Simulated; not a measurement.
Consider MnPt, space group P4/mmm.

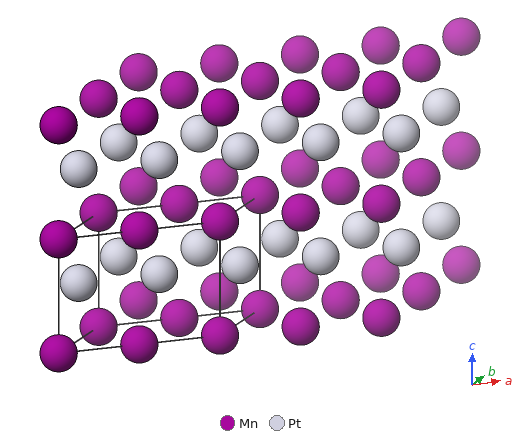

The structure (manganese purple, platinum light grey). 2×2×2 cells are drawn. Some periodic images of atoms are drawn too.

```xyz
4
Lattice="5.6600 0.0000 0.0000 2.8300 2.8300 0.0000 0.0000 0.0000 3.6600" Properties=species:S:1:pos:R:3 pbc="T T T"
Mn    0.0000    0.0000    0.0000
Mn    2.8300    0.0000    0.0000
Pt    1.4150    1.4150    1.8300
Pt    4.2450    1.4150    1.8300
```

Computed with an electronic-structure code: PBEsol; plane-wave spin-polarised DFT, collinear, default PAW files, self-consistent single point. Run with cutoff 420 eV, 7×14×10 k-mesh, Fermi-Dirac occupations, smearing width 0.15 eV, search for lower states off, initial order antiferro q=(1/2,1/2,0) +-, supercell matrix ([2, 0, 0], [1, 1, 0], [0, 0, 1]), start orbitals atoms, PAW set soft 2, starting moments 3.5 -3.5 0 0 μB. Functional: PBEsol. The cell is a database entry; whether it is the phase that this substance takes at low temperature was not checked, so the results belong to this structure alone. The program's own search for lower states was off in the run that this rests on.

Question: Give the site moment at this level of theory.

Opposed moments of equal size cancel, so the cell has no net moment. Symmetry leaves 2 kinds of site among the 4 atoms, and equivalent atoms carry values of equal size. Of the site moment by atom, the largest in size is 3.66 μB, on Mn1.

Site moment by atom:

| atom | site moment (μB) |
| --- | --- |
| Mn1 | 3.66 |
| Mn2 | -3.66 |
| Pt3 | 0.00 |
| Pt4 | 0.00 |

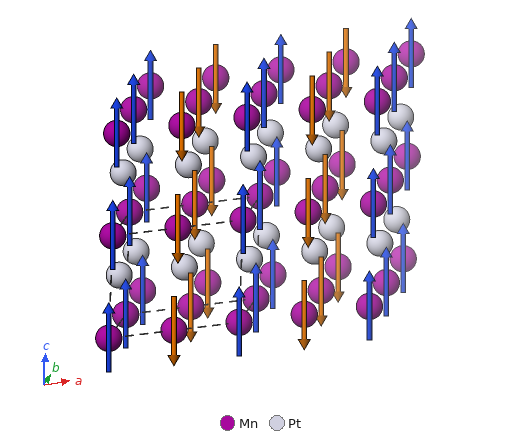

Site moment as arrows, the longest 3.66 μB. Up and down stand for the sign. Arrows give size and sign along the axis of quantisation, drawn up and down the page. The two directions have two colours. 2×2×2 cells are drawn.

The run (SCF, PBEsol, spin-polarised, MnPt, 4 atoms, k-mesh 7×14×10, cutoff 420 eV) took 5 s on 4 threads of Arm Neoverse V1, shared host.

[Logs and program files are shortened in this print: banners, set-up blocks, solver, clock and traceback lines can be left out without a mark of their own.]

[Logs are printed without paths, hosts, clocks, repeated set-up lines and the standing remarks that a program may print on its own settings, such as how far it seeks lower states.]

[Hosts, paths, dates, database ids (printed as entryN), source tags and the programs' standing remarks are cut or masked in the printed files.]

[Where a cell is said to come from a database of computed structures, the database is the Materials Project.]
